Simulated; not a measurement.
# Li_Zn (+1) in a 54-atom cell of ZnS (F-43m)

Aim: the structure, spin and electronic states of Li_Zn in ZnS (F-43m) with charge +1. The model is a cell of 54 host atoms with 1 Zn taken out and 1 Li put in.

Calculated with an electronic-structure code; plane-wave PAW DFT, r2SCAN; relaxation and single points of a defect supercell at fixed charge in a uniform background.

### 1. Set-up

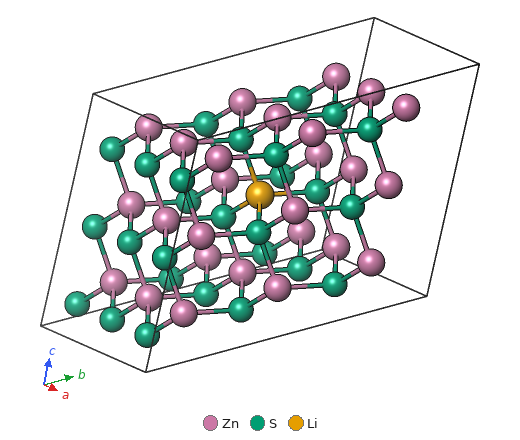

The starting structure, seen slightly off an axis (zinc pink, sulfur teal, lithium orange).

The cell holds 54 atoms: 26 Zn, 27 S and 1 Li. Its edges and angles: a = 11.435 Å, b = 11.435 Å, c = 11.435 Å, α = 60.0°, β = 60.0°, γ = 60.0°. It derives from ZnS (space group F-43m). Nearest the centre at fractional (0.667, 0.333, 0.667): Li47 at 0.00 Å, S22 at 2.33 Å, S40 at 2.33 Å, S24 at 2.33 Å, S28 at 2.33 Å, Zn11 at 3.81 Å, Zn51 at 3.81 Å, Zn43 at 3.81 Å. The cell carries charge +1.

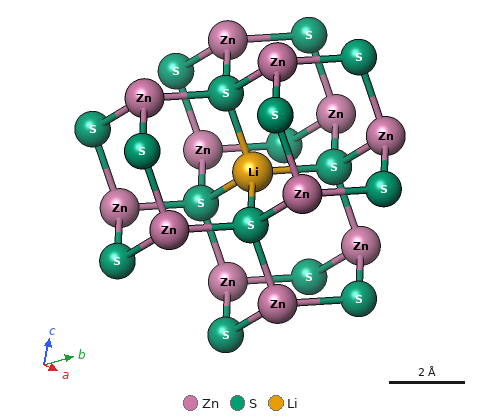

The atoms within 5 Å of the centre.

The host's dielectric constants go in as inputs: 6.09 for the electrons alone, 9.21 with the ions, computed on the host (DFPT, PBEsol, on the r2SCAN cell), and a cell off the functional's own equilibrium shifts the ionic part.

The cell's shortest repeat is 11.4 Å.

The run is spin-polarised, with the moment locked to 2 μB.

### 2. Geometry, r2SCAN

Random displacements of about 0.05 Å break the site symmetry at the start, so that the relaxation can reach a distorted minimum if there is one. Forces are taken at one point at (¼, ¼, ¼). The cell holds 1 electron fewer than the neutral one, with a uniform background that keeps it neutral on the whole. The moment is locked at 2 μB to get this spin state; other moments, where tried, are runs of their own.

qp1_M2.relax/input.yaml

```yaml
crystal:
  lattice:
    - [0.0, 8.08548368, 8.08548368]
    - [8.08548368, 0.0, 8.08548368]
    - [8.08548368, 8.08548368, 0.0]
  atoms:
    - { symbol: Zn, position: [0.0, 0.0, 0.0] }
    - { symbol: S, position: [0.25, 0.25, 0.25] }
    - { symbol: Zn, position: [0.0, 0.0, 0.33333333] }
    - { symbol: S, position: [0.25, 0.25, 0.58333333] }
    - { symbol: Zn, position: [0.0, 0.0, 0.66666667] }
    - { symbol: S, position: [0.25, 0.25, 0.91666667] }
    - { symbol: Zn, position: [0.0, 0.33333333, 0.0] }
    - { symbol: S, position: [0.25, 0.58333333, 0.25] }
    - { symbol: Zn, position: [0.0, 0.33333333, 0.33333333] }
    - { symbol: S, position: [0.25, 0.58333333, 0.58333333] }
    - { symbol: Zn, position: [0.0, 0.33333333, 0.66666667] }
    - { symbol: S, position: [0.25, 0.58333333, 0.91666667] }
    - { symbol: Zn, position: [0.0, 0.66666667, 0.0] }
    - { symbol: S, position: [0.25, 0.91666667, 0.25] }
    - { symbol: Zn, position: [0.0, 0.66666667, 0.33333333] }
    - { symbol: S, position: [0.25, 0.91666667, 0.58333333] }
    - { symbol: Zn, position: [0.0, 0.66666667, 0.66666667] }
    - { symbol: S, position: [0.25, 0.91666667, 0.91666667] }
    - { symbol: Zn, position: [0.33333333, 0.0, 0.0] }
    - { symbol: S, position: [0.58333333, 0.25, 0.25] }
    - { symbol: Zn, position: [0.33333333, 0.0, 0.33333333] }
    - { symbol: S, position: [0.58333333, 0.25, 0.58333333] }
    - { symbol: Zn, position: [0.33333333, 0.0, 0.66666667] }
    - { symbol: S, position: [0.58333333, 0.25, 0.91666667] }
    - { symbol: Zn, position: [0.33333333, 0.33333333, 0.0] }
    - { symbol: S, position: [0.58333333, 0.58333333, 0.25] }
    - { symbol: Zn, position: [0.33333333, 0.33333333, 0.33333333] }
    - { symbol: S, position: [0.58333333, 0.58333333, 0.58333333] }
    - { symbol: Zn, position: [0.33333333, 0.33333333, 0.66666667] }
    - { symbol: S, position: [0.58333333, 0.58333333, 0.91666667] }
    - { symbol: Zn, position: [0.33333333, 0.66666667, 0.0] }
    - { symbol: S, position: [0.58333333, 0.91666667, 0.25] }
    - { symbol: Zn, position: [0.33333333, 0.66666667, 0.33333333] }
    - { symbol: S, position: [0.58333333, 0.91666667, 0.58333333] }
    - { symbol: Zn, position: [0.33333333, 0.66666667, 0.66666667] }
    - { symbol: S, position: [0.58333333, 0.91666667, 0.91666667] }
    - { symbol: Zn, position: [0.66666667, 0.0, 0.0] }
    - { symbol: S, position: [0.91666667, 0.25, 0.25] }
    - { symbol: Zn, position: [0.66666667, 0.0, 0.33333333] }
    - { symbol: S, position: [0.91666667, 0.25, 0.58333333] }
    - { symbol: Zn, position: [0.66666667, 0.0, 0.66666667] }
    - { symbol: S, position: [0.91666667, 0.25, 0.91666667] }
    - { symbol: Zn, position: [0.66666667, 0.33333333, 0.0] }
    - { symbol: S, position: [0.91666667, 0.58333333, 0.25] }
    - { symbol: Zn, position: [0.66666667, 0.33333333, 0.33333333] }
    - { symbol: S, position: [0.91666667, 0.58333333, 0.58333333] }
    - { symbol: Li, position: [0.66666667, 0.33333333, 0.66666667] }
    - { symbol: S, position: [0.91666667, 0.58333333, 0.91666667] }
    - { symbol: Zn, position: [0.66666667, 0.66666667, 0.0] }
    - { symbol: S, position: [0.91666667, 0.91666667, 0.25] }
    - { symbol: Zn, position: [0.66666667, 0.66666667, 0.33333333] }
    - { symbol: S, position: [0.91666667, 0.91666667, 0.58333333] }
    - { symbol: Zn, position: [0.66666667, 0.66666667, 0.66666667] }
    - { symbol: S, position: [0.91666667, 0.91666667, 0.91666667] }
  host:
    repeats: [3, 3, 3]
    atoms:
      - { symbol: Zn, position: [0.0, 0.0, 0.0] }
      - { symbol: S, position: [0.75, 0.75, 0.75] }
total_charge: 1
basis:
  ecutwfc: 500
  xc_grid: 2
hamiltonian:
  xc: r2scan
  pseudopotentials: { kind: paw, paw: { folder: soft_1 } }
kpoints:
  mp_grid: { grid: [1, 1, 1], shift: [0.25, 0.25, 0.25] }
magnetization:
  spin_polarized: true
  initial_magnetization: 2
  spin_locking: { lock_magnetization: hard }
scf:
  occupations: { method: fixed }
  max_iter: 60
output:
  forces: true
  charged_corrections:
    epsilon: 6.09
    static_epsilon: 9.21
    defect_position: [0.666667, 0.333333, 0.666667]
relax:
  f_tol: 0.02
  max_steps: 80
  random_displacement: { amplitude: 0.05, seed: 5761 }
checkpoint:
  write: "../qp1_M2.relax.run"
  compress: false
  write_wavefunctions: true
  write_every: 100000
```

The run is started by

```console
> dft run input.yaml --threads 4 --pin off --max-ram 15073MiB --backend cpu --events-out ev --progress --plain --runs-dir out
```

Numbers of over 12 decimals in the logs are rounded to 6 here.

The program printed:

```text
[... repeated set-up lines and file paths are left out, and long positions are rounded to six places ...]
Warning: This run holds its total moment fixed (magnetization.spin_locking.lock_magnetization: hard) and mixes its density by anderson or broyden (scf.mixing.algorithm, typed or taken by auto). [...]
Engine: dft, aarch64-unknown-linux-gnu
Pseudopotentials: kind: paw
Pseudopotential: Zn, paw, valence charge 12, recommended cutoff 500 eV (meta_gga), soft_1/Zn.paw
Pseudopotential: S, paw, valence charge 6, recommended cutoff 500 eV (meta_gga), soft_1/S.paw
Pseudopotential: Li, paw, valence charge 3, recommended cutoff 500 eV (meta_gga), soft_1/Li.paw
Functional definition: r2SCAN
  parameter k0 = 0.174
  parameter k1 = 0.065
  parameter a1 = 4.9479
  exchange = r2scan_x(k0 = k0, k1 = k1, a1 = a1)
  correlation = r2scan_c
Crystal: 54 atoms, lattice volume = 1057.178 Å³
Basis set: ecut = 500 eV, 26813 PW (Γ), exchange–correlation on 180×180×180 points (8 copies of the dense FFT grid, shifted against one another)
Bands: 293, of which v1, the nominal top of the filled ones, is band 238 counted from 1 (237 counted from 0)
Symmetry: 1 space group operations
k-points: 1
Non-local potential: Zn, projectors of the file, l = 0: 2, l = 1: 2, l = 2: 3, l = 3: 1
Non-local potential: S, projectors of the file, l = 0: 2, l = 1: 2, l = 2: 1
Non-local potential: Li, projectors of the file, l = 0: 3, l = 1: 2, l = 2: 1
PAW form: soft (Blöchl's): semilocal exchange-correlation on the pseudo side does not see the compensation charge
PAW frozen core: Zn, regenerated for the run's functional (the file was generated under x = pbe(κ = 0.804, μ = 0.219515), c = pbe(β = 0.066725))
PAW frozen core: S, regenerated for the run's functional (the file was generated under x = pbe(κ = 0.804, μ = 0.219515), c = pbe(β = 0.066725))
PAW one-centre angular grid: Zn, 590 points (default); XC on 160 Gauss nodes
PAW one-centre angular grid: S, 302 points (default); XC on 160 Gauss nodes
PAW one-centre angular grid: Li, 302 points (default); XC on 295 of its mesh's 2161 points in the sphere
Initial density: superposition of atomic densities (chi_scale 0.1, normalization cell, long waves kept (reshape's long-wave potential 0.06 eV rms))
Starting moments: Σ|m| = 2 μB on 54 of 54 sites
Initial wavefunctions: pseudopotential atomic-orbital guess
Functional: x = r2scan, c = r2scan; τ floored in thin density (d = 2e-4 eV/Å³)
SCF iter   1: F=—  HF=-111187.872482 eV  |F-HF|=—  |Δ(HF+E_count)|=         —  Δρ=3.22e-2 (↑2.94e-2 ↓3.22e-2)  dr2=2.24e1  dr2_τ=9.49e-2  dr2_m=4.97e-2  M=2.000 μB ∫|m|=2.032 μB  β_m=1.20  ethr=3.10e-3  ⟨swp⟩=5.0  Hψ=2146  notcnv=0  defer=96
preconditioner: auto → Resta (q_TF=auto, 2.389 Å⁻¹)  ε∞=5.3  [insulator: Δε(μ)=0.343 eV  Ē_g=12.028 eV  n_scr=258 (ndim 8)  ℏωp=24.9 eV  f_vac=0.000  ε∞_Penn≈5.3]
spin=Collinear: Resta preconditioning applied to the charge; magnetization (m = ρ↑ − ρ↓) channel mixes plain (no charge-response kernel on spin).
SCF iter   2: F=—  HF=-111184.693318 eV  |F-HF|=—  |Δ(HF+E_count)|=    3.18e0  Δρ=1.74e-2 (↑1.74e-2 ↓1.65e-2)  dr2=8.12e0  dr2_τ=1.38e-2  dr2_m=3.91e-3  M=2.000 μB ∫|m|=2.246 μB  β_m=1.20  ethr=3.10e-3  ⟨swp⟩=2.0  Hψ=965  notcnv=0  defer=102  κ⁻¹=1.0e0(r=1)
SCF iter   3: F=—  HF=-111184.306386 eV  |F-HF|=—  |Δ(HF+E_count)|=   3.87e-1  Δρ=5.94e-3 (↑5.82e-3 ↓5.94e-3)  dr2=1.43e0  dr2_τ=3.35e-3  dr2_m=7.31e-3  M=2.000 μB ∫|m|=2.320 μB  β_m=1.20  ethr=1.70e-3  ⟨swp⟩=2.0  Hψ=910  notcnv=0  defer=106  κ⁻¹=2.9e-2(r=2)
SCF iter   4: F=—  HF=-111184.234229 eV  |F-HF|=—  |Δ(HF+E_count)|=   7.22e-2  Δρ=2.70e-3 (↑2.67e-3 ↓2.70e-3)  dr2=3.06e-1  dr2_τ=9.37e-4  dr2_m=5.20e-3  M=2.000 μB ∫|m|=2.265 μB  β_m=1.20  ethr=3.00e-4  ⟨swp⟩=2.5  Hψ=1071  notcnv=0  defer=106  κ⁻¹=1.7e-2(r=3)
SCF iter   5: F=—  HF=-111184.324191 eV  |F-HF|=—  |Δ(HF+E_count)|=   9.00e-2  Δρ=1.76e-3 (↑1.76e-3 ↓1.58e-3)  dr2=7.52e-2  dr2_τ=4.16e-4  dr2_m=9.15e-4  M=2.000 μB ∫|m|=2.263 μB  β_m=1.20  ethr=6.44e-5  ⟨swp⟩=2.0  Hψ=918  notcnv=0  defer=106  κ⁻¹=7.3e-3(r=4)
SCF iter   6: F=—  HF=-111184.335231 eV  |F-HF|=—  |Δ(HF+E_count)|=   1.10e-2  Δρ=1.22e-3 (↑1.08e-3 ↓1.22e-3)  dr2=3.96e-2  dr2_τ=1.33e-4  dr2_m=2.10e-4  M=2.000 μB ∫|m|=2.263 μB  β_m=1.20  ethr=1.58e-5  ⟨swp⟩=2.0  Hψ=530  notcnv=0  defer=106  κ⁻¹=4.1e-4(r=5)
SCF iter   7: F=—  HF=-111184.332424 eV  |F-HF|=—  |Δ(HF+E_count)|=   2.81e-3  Δρ=4.82e-4 (↑4.56e-4 ↓4.82e-4)  dr2=6.15e-3  dr2_τ=5.44e-5  dr2_m=1.54e-4  M=2.000 μB ∫|m|=2.264 μB  β_m=1.20  ethr=8.32e-6  ⟨swp⟩=2.0  Hψ=708  notcnv=0  defer=106  κ⁻¹=2.0e-4(r=6)
SCF iter   8: F=—  HF=-111184.329920 eV  |F-HF|=—  |Δ(HF+E_count)|=   2.50e-3  Δρ=2.61e-4 (↑2.17e-4 ↓2.61e-4)  dr2=2.41e-3  dr2_τ=1.45e-5  dr2_m=4.60e-5  M=2.000 μB ∫|m|=2.270 μB  β_m=1.20  ethr=1.29e-6  ⟨swp⟩=2.0  Hψ=1038  notcnv=0  defer=106  κ⁻¹=6.3e-5(r=7)
SCF iter   9: F=—  HF=-111184.330741 eV  |F-HF|=—  |Δ(HF+E_count)|=   8.21e-4  Δρ=1.59e-4 (↑1.43e-4 ↓1.59e-4)  dr2=6.84e-4  dr2_τ=4.85e-6  dr2_m=1.25e-5  M=2.000 μB ∫|m|=2.270 μB  β_m=1.20  ethr=5.06e-7  ⟨swp⟩=2.0  Hψ=917  notcnv=0  defer=106  κ⁻¹=2.0e-5(r=8)
SCF iter  10: F=—  HF=-111184.331538 eV  |F-HF|=—  |Δ(HF+E_count)|=   7.97e-4  Δρ=1.05e-4 (↑9.87e-5 ↓1.05e-4)  dr2=2.41e-4  dr2_τ=7.60e-7  dr2_m=5.82e-7  M=2.000 μB ∫|m|=2.271 μB  β_m=1.20  ethr=1.44e-7  ⟨swp⟩=2.0  Hψ=915  notcnv=0  defer=106  κ⁻¹=6.5e-6(r=8)
SCF iter  11: F=—  HF=-111184.331694 eV  |F-HF|=—  |Δ(HF+E_count)|=   1.56e-4  Δρ=7.96e-5 (↑7.59e-5 ↓7.96e-5)  dr2=1.49e-4  dr2_τ=3.93e-7  dr2_m=4.97e-7  M=2.000 μB ∫|m|=2.271 μB  β_m=1.20  ethr=5.06e-8  ⟨swp⟩=2.0  Hψ=938  notcnv=0  defer=106  κ⁻¹=2.2e-5(r=8)
SCF iter  12: F=—  HF=-111184.331624 eV  |F-HF|=—  |Δ(HF+E_count)|=   6.99e-5  Δρ=2.32e-5 (↑2.16e-5 ↓2.32e-5)  dr2=1.74e-5  dr2_τ=4.90e-8  dr2_m=7.53e-8  M=2.000 μB ∫|m|=2.270 μB  β_m=1.20  ethr=3.13e-8  ⟨swp⟩=1.0  Hψ=489  notcnv=0  defer=106  κ⁻¹=9.7e-6(r=8)
SCF iter  13: F=-111184.331611 eV  HF=-111184.331603 eV  |F-HF|=7.89e-6  |Δ(HF+E_count)|=   2.09e-5  Δρ=1.22e-5 (↑1.18e-5 ↓1.22e-5)  dr2=2.49e-6  dr2_τ=1.67e-8  dr2_m=3.13e-8  M=2.000 μB ∫|m|=2.270 μB  ethr=2.10e-9  ⟨swp⟩=4.0  Hψ=1958  notcnv=0
SCF 1 converged in 13 iterations: F = -111184.331611 eV  dr2 = 2.49e-6
  greatest PAW one-centre occupation: 0.999 electrons in one spin orbital (limit 2), on the Li atom at site 46 (counted from 0), in its partial waves of l = 0
relax step   1: F+E_penalty+E_count = -111184.33161089 eV  Δ(F+E_penalty+E_count) = +0.000e0 eV  max|allowed force component| = 7.623e-1 eV/Å  Δτ_max = 0.0000 Å  (13 SCF iters, dr2 threshold 1.00e-5 eV, accepted)
[...]
SCF iter   4: F=—  HF=-111184.932709 eV  |F-HF|=—  |Δ(HF+E_count)|=   7.61e-5  Δρ=2.49e-5 (↑2.24e-5 ↓2.49e-5)  dr2=3.45e-5  dr2_τ=9.28e-8  dr2_m=2.36e-7  M=2.000 μB ∫|m|=2.274 μB  β_m=1.20  ethr=7.77e-8  ⟨swp⟩=2.5  Hψ=964  notcnv=0  defer=97  κ⁻¹=1.4e-3(r=3)
SCF iter   5: F=—  HF=-111184.933369 eV  |F-HF|=—  |Δ(HF+E_count)|=   6.61e-4  Δρ=1.78e-5 (↑1.78e-5 ↓1.76e-5)  dr2=1.92e-5  dr2_τ=3.37e-8  dr2_m=8.36e-9  M=2.000 μB ∫|m|=2.274 μB  β_m=1.20  ethr=7.24e-9  ⟨swp⟩=2.0  Hψ=498  notcnv=0  defer=97  κ⁻¹=1.0e-3(r=4)
SCF iter   6: F=—  HF=-111184.933373 eV  |F-HF|=—  |Δ(HF+E_count)|=   3.50e-6  Δρ=9.10e-6 (↑5.66e-6 ↓9.10e-6)  dr2=3.87e-6  dr2_τ=2.18e-8  dr2_m=1.05e-7  M=2.000 μB ∫|m|=2.274 μB  β_m=1.20  ethr=4.03e-9  ⟨swp⟩=2.0  Hψ=965  notcnv=0  defer=97  κ⁻¹=1.1e-4(r=5)
SCF iter   7: F=—  HF=-111184.933373 eV  |F-HF|=—  |Δ(HF+E_count)|=   1.51e-7  Δρ=5.12e-6 (↑5.12e-6 ↓4.91e-6)  dr2=1.81e-6  dr2_τ=3.71e-9  dr2_m=9.37e-9  M=2.000 μB ∫|m|=2.274 μB  β_m=1.20  ethr=8.12e-10  ⟨swp⟩=2.0  Hψ=705  notcnv=0  defer=97  κ⁻¹=1.1e-4(r=6)
SCF iter   8: F=—  HF=-111184.933373 eV  |F-HF|=—  |Δ(HF+E_count)|=   1.52e-7  Δρ=2.30e-6 (↑1.76e-6 ↓2.30e-6)  dr2=1.62e-7  dr2_τ=2.02e-9  dr2_m=1.05e-8  M=2.000 μB ∫|m|=2.274 μB  β_m=1.20  ethr=3.79e-10  ⟨swp⟩=2.5  Hψ=919  notcnv=0  defer=97  κ⁻¹=2.0e-5(r=7)
SCF iter   9: F=-111184.933373 eV  HF=-111184.933373 eV  |F-HF|=4.70e-8  |Δ(HF+E_count)|=   4.87e-8  Δρ=1.36e-6 (↑1.36e-6 ↓1.36e-6)  dr2=7.62e-8  dr2_τ=3.27e-10  dr2_m=1.50e-10  M=2.000 μB ∫|m|=2.274 μB  ethr=2.10e-11  ⟨swp⟩=4.0  Hψ=1780  notcnv=0
SCF 5 converged in 9 iterations: F = -111184.933373 eV  dr2 = 7.62e-8
relax step   5: F+E_penalty+E_count = -111184.93337324 eV  Δ(F+E_penalty+E_count) = -1.582e-3 eV  max|allowed force component| = 5.972e-3 eV/Å  Δτ_max = 0.0172 Å  (9 SCF iters, accepted)
NSCF: frozen V_eff on 1 k-points
the band table was solved once a step of the walk had ended and its energy, with any forces and stress, was formed, with the checks that follow a solve (2632 applications of the Hamiltonian). They found nothing against the state; [...]
iter 1 solved again at ethr=1.60e-11 eV; its pass at ethr=3.10e-3 eV (dr2=7.62e-8 eV) is discarded
SCF iter   1: F=—  HF=-111184.933373 eV  |F-HF|=—  |Δ(HF+E_count)|=         —  Δρ=1.36e-6 (↑1.36e-6 ↓1.36e-6)  dr2=7.62e-8  dr2_τ=3.27e-10  dr2_m=1.50e-10  M=2.000 μB ∫|m|=2.274 μB  β_m=1.20  ethr=1.60e-11  ⟨swp⟩=1.0  Hψ=1626  notcnv=0
SCF iter   2: F=-111184.933373 eV  HF=-111184.933373 eV  |F-HF|=3.30e-8  |Δ(HF+E_count)|=   2.63e-8  Δρ=1.03e-6 (↑1.03e-6 ↓1.03e-6)  dr2=4.33e-8  dr2_τ=1.71e-10  dr2_m=2.26e-11  M=2.000 μB ∫|m|=2.274 μB  ethr=1.60e-11  ⟨swp⟩=3.0  Hψ=1132  notcnv=0
SCF 6 converged in 2 iterations: F = -111184.933373 eV  dr2 = 4.33e-8
NSCF: frozen V_eff on 1 k-points
the band table was solved once a step of the walk had ended and its energy, with any forces and stress, was formed, with the checks that follow a solve (1779 applications of the Hamiltonian). They found nothing against the state; [...]
SCF converged after 2 iterations
Stability not checked: this state was not tested for a lower state beside it, because the mixer in use, unlike msr1, does not test its closes by its own steps (another_mixer; see scf.mixing.algorithm and scf.lower_state_search)
Magnetization: 2.0000 μB (239.0000 up, 237.0000 down)
Absolute magnetization: 2.2852 μB (∫|ρ↑−ρ↓|, with the PAW one-centre terms)
Spin contamination: 0.0018 ħ² per cell (⟨S²⟩ above its minimum at these occupations)
Per-site moments (μB) at R_I (Å): [(0.00626641, 0.958880), (0.059703, 0.959287), (0.0064413, 0.960577), [... 51 left out ...]
Free energy (F): -111184.933373 eV
Harris-Foulkes:  -111184.933373 eV  (|F-HF|=3.30e-8)
Internal energy: -111184.933373 eV  (E = F + TS)
E sigma→0 (E₀):  -111184.933373 eV
Fermi energy:    5.334117 (↑ 5.334117, ↓ 5.044971) eV
--- Per-component energies (eV) ---
  E_band       = -198.500513
  E_kinetic    = 6660.483724
  E_local      = -59910.638521  (includes V_loc(G=0)·N_el)
  E_nonlocal   = 22383.339926
  E_hartree    = 22926.963581
  E_xc         = -4085.600376
  E_vxc        = -3740.277401  (∫ρ·V_xc dr)
  E_paw        = -66502.566531  (= ΣΔE_a)
  E_vpaw       = -11627.108216  (= ΣTr[D̂ρ^β])
  E_aug_tail   = 0.001910  (compensation charges beyond the density's cutoff)
  E_vtau       = 181.772295  (kinetic-family band-sum trace: ∫τ·v_τ [+ j·A + Jᵃ·Aᵃ] dr)
  E_ewald      = -32649.205346
  E_core_change = -7.711740  (= ΣΔE_core)
  E_smearing   = -0.000000  (= −TS)
  E_closure    = -0.000000  (closes the sum)
  E_deformation_potential = 11.848052  (in the stress; not in F)
  Σ components = -111184.933373   (vs F -111184.933373, Δ=0.00e0)
--- Forces (eV/Å), atoms counted from 1 ---
  atom   1  Zn    -0.00009298    -0.00104396     0.00038010
  atom   2  S      0.00596605    -0.00009660     0.00084365
  [... 8 atoms left out ...]
  atom  11  Zn     0.00177710     0.00224715     0.00110792
  [... 10 atoms left out ...]
  atom  22  S      0.00250222     0.00059270    -0.00004432
  [... 1 atom left out ...]
  atom  24  S     -0.00106740     0.00259405     0.00236985
  atom  25  Zn     0.00118235    -0.00220462    -0.00012300
  [... 2 atoms left out ...]
  atom  28  S     -0.00008747     0.00232677     0.00131736
  [... 6 atoms left out ...]
  atom  35  Zn     0.00029646    -0.00317240     0.00057060
  [... 4 atoms left out ...]
  atom  40  S      0.00220313     0.00166980     0.00161558
  [... 2 atoms left out ...]
  atom  43  Zn    -0.00080882    -0.00087282     0.00022778
  [... 3 atoms left out ...]
  atom  47  Li    -0.00094935    -0.00433265    -0.00329551
  [... 5 atoms left out ...]
  atom  53  Zn    -0.00108583     0.00045471     0.00040899
  [... 1 atom left out ...]
  max |Σ_I F_I| component: 1.05e-3 eV/Å
--- Charged-cell corrections in eV (Makov–Payne, q = +1.000 e, ε = 9.210) ---
  F (periodic)     = -111184.933373  (uncorrected; the corrections below are reported, never added to it)
  E_corr1          = +0.221642  (monopole, q²α_M/2εL)
  F Makov-Payne    = -111184.711731  (F + E_corr1; no measured alignment; for a localised charge, not one spread in a band: unchecked)
  no potential alignment in this run, which stands beside a crystal: run the host's input off dft write-host-input, and read the two finished runs by dft place-levels (neither reads a slab, a wire or a sheet, whose cell leaves a vacuum)
--- Band table (eV) ---
  k-point 0 ↑: bands = ["-39.7940", "-8.2490", "-7.8755", "-7.6841", [... 285 left out ...] "12.7802", "12.7804", "12.8825", "12.8841"]
  k-point 0 ↓: bands = ["-39.7943", "-8.1819", "-7.8029", "-7.6110", [... 285 left out ...] "12.7994", "12.7996", "12.9060", "12.9134"]
--- Relaxed structure (5 steps of the walk, 4 accepted, 0 SCFs on fresh bases) ---
  F+E_penalty+E_count = -111184.93337324 eV   max|allowed force component| = 5.972e-3 eV/Å
  atoms:
    - { symbol: Zn, position: [-0.000495, 0.000428, -0.000664] }
    - { symbol: S, position: [0.250552, 0.250307, 0.250110] }
    [... 8 atoms left out ...]
    - { symbol: Zn, position: [0.000471, 0.331689, 0.664859] }
    [... 10 atoms left out ...]
    - { symbol: S, position: [0.583737, 0.250418, 0.583552] }
    [... 1 atom left out ...]
    - { symbol: S, position: [0.581756, 0.248416, 0.922289] }
    - { symbol: Zn, position: [0.335752, 0.331852, -0.000570] }
    [... 2 atoms left out ...]
    - { symbol: S, position: [0.581781, 0.589146, 0.581542] }
    [... 6 atoms left out ...]
    - { symbol: Zn, position: [0.335761, 0.666173, 0.665104] }
    [... 4 atoms left out ...]
    - { symbol: S, position: [0.922750, 0.248206, 0.581396] }
    [... 2 atoms left out ...]
    - { symbol: Zn, position: [0.665125, 0.331788, 0.000254] }
    [... 3 atoms left out ...]
    - { symbol: Li, position: [0.667797, 0.334075, 0.667259] }
    [... 5 atoms left out ...]
    - { symbol: Zn, position: [0.665101, 0.667100, 0.664975] }
    [... 1 atom left out ...]
```

Run time: 5.1 min. Hardware: 4 threads of Arm Neoverse V2, shared host; peak memory 4.9 GiB.

[end of part 1 of 2]

[Logs are printed without paths, hosts, clocks, repeated set-up lines and the standing remarks that a program may print on its own settings, such as how far it seeks lower states.]

[Hosts, paths, dates, database ids (printed as entryN), source tags and the programs' standing remarks are cut or masked in the printed files.]

[A defect's name tells the site on which it was built; relaxed atoms can leave that site.]

[For some hosts the program warned that the k-mesh of the response run may be too coarse for force constants and the static dielectric constant; such warnings are not shown here.]
